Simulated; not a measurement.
# Charge states of V_O in Li₂O

An O vacancy (V_O) in Li₂O (Fm3̄m), in a supercell of 81 atoms. The total energies were computed with PBEsol. Zero on the horizontal axis is the valence edge.

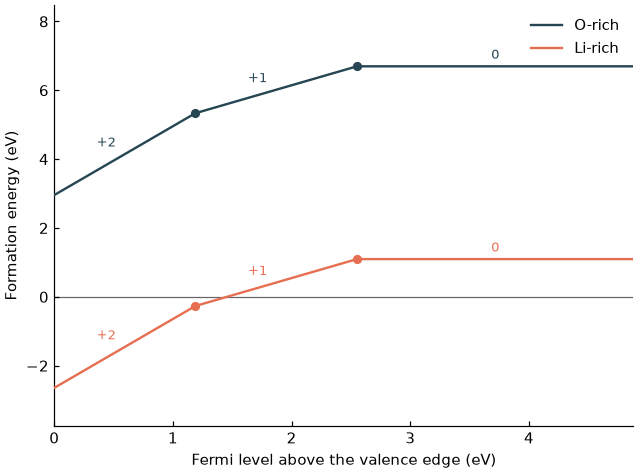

From the valence edge to the conduction edge the lowest charge state goes +2 → +1 → 0. The transition levels are ε(+2/+1) = 1.19 eV and ε(+1/0) = 2.55 eV above the valence edge. Going from O-rich to Li-rich conditions lowers all formation energies by 5.60 eV and leaves the transition levels where they are. Under Li-rich conditions the energy falls below zero for some positions of the Fermi level, where the crystal would take up the defect by itself. Compounds other than the host aren't considered in these limits. Charge states from +2 to −1 were run. In charge state −1 carriers would sit in a band of the host, so it is left out. The corrections for finite cell size reach 1.00 eV. The gap of 4.88 eV is that of PBEsol, which is as a rule too small; with a hybrid functional levels can move by an eV or more too.

Wall times in the study that this comes from, which may hold more runs than are used here, all on 4 threads of Arm Neoverse V1, shared host:

| run | level | formula | atoms | charge | k-mesh | cutoff | runs | wall time |
| --- | --- | --- | --- | --- | --- | --- | --- | --- |
| relaxation of atoms | PBEsol, spin-polarised | Li27O13 | 80 | -1 | 1×1×1 | 420 eV | 1 | 95 s |
| relaxation of atoms | PBEsol | Li27O13 | 80 | 0 | 1×1×1 | 420 eV | 1 | 30 s |
| relaxation of atoms | PBEsol, spin-polarised | Li27O13 | 80 | +1 | 1×1×1 | 420 eV | 1 | 63 s |
| relaxation of atoms | PBEsol | Li27O13 | 80 | +2 | 1×1×1 | 420 eV | 1 | 41 s |
| relaxation of atoms and bands | PBEsol | Li2O | 3 | 0 | 3×3×3 | 420 eV | 1 | 0.96 s |
| SCF and fields at the nuclei, from a saved state | PBEsol, spin-polarised | Li27O13 | 80 | -1 | 2×2×2 | 420 eV | 1 | 2.4 min |
| SCF, from a saved state | PBEsol | Li27O13 | 80 | 0 | 2×2×2 | 420 eV | 4 | 48 to 64 s each |
| SCF and fields at the nuclei, from a saved state | PBEsol, spin-polarised | Li27O13 | 80 | +1 | 2×2×2 | 420 eV | 1 | 2.4 min |
| SCF, from a saved state | PBEsol | Li27O13 | 80 | +2 | 2×2×2 | 420 eV | 1 | 63 s |
| SCF and bands | PBEsol | Li2O | 3 | 0 | 6×6×6 | 420 eV | 1 | 1.1 s |
| place-levels (post-processing) | PBEsol | Li27O13 | 80 | 0 | – | – | 1 | 0.56 s |

Each time is that of one step. Some steps read the files of earlier runs, which need not all be listed here.
